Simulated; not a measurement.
# ε₂ of TlBr by PBE, r²SCAN and LDA

TlBr (space group Pm3̄m, No. 221), a = 3.980 Å. The same cell was run with PBE, r²SCAN and LDA on 8 × 8 × 8 k-points, for independent particles. The plot shows ε₂.

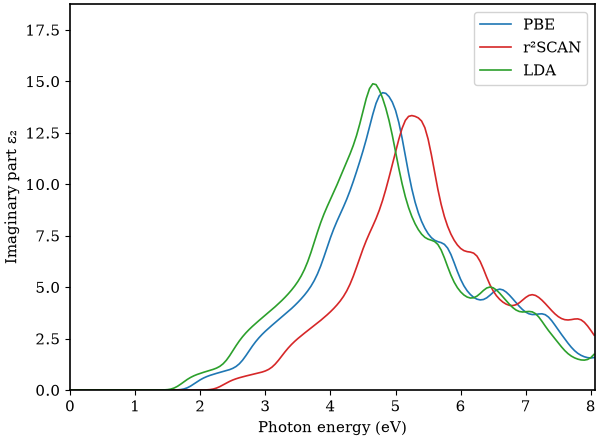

| functional | smallest vertical gap (eV) | ε∞ | one peak of ε₂ (eV) |
| --- | --- | --- | --- |
| PBE | 1.86 | 6.59 | 4.8 |
| r²SCAN | 2.30 | 5.77 | 5.3 |
| LDA | 1.67 | 7.04 | 4.7 |

r²SCAN opens the widest vertical gap, 2.30 eV, 0.63 eV more than LDA, and has the lowest ε∞. Moved up by 0.60 eV, the curve of LDA stays within 12 % of the tallest peak from that of r²SCAN. Small bumps can be left over from the k-mesh. The attraction between electron and hole is left out; it would move strength to lower energies. Local fields are left out. These functionals as a rule give too small a gap, while the missing spin–orbit coupling, sizeable for Tl, as a rule widens it.

Values given without a source come from calculations.

Run times and hardware (SCF and optical response, TlBr, 2 atoms, k-mesh 6×6×6, dense mesh 8×8×8), all on 4 threads of Arm Neoverse V1, shared host:

| level | cutoff | wall time |
| --- | --- | --- |
| PBE | 420 eV | 6.3 s |
| LDA | 420 eV | 6.1 s |
| r2SCAN | 500 eV | 11 s |
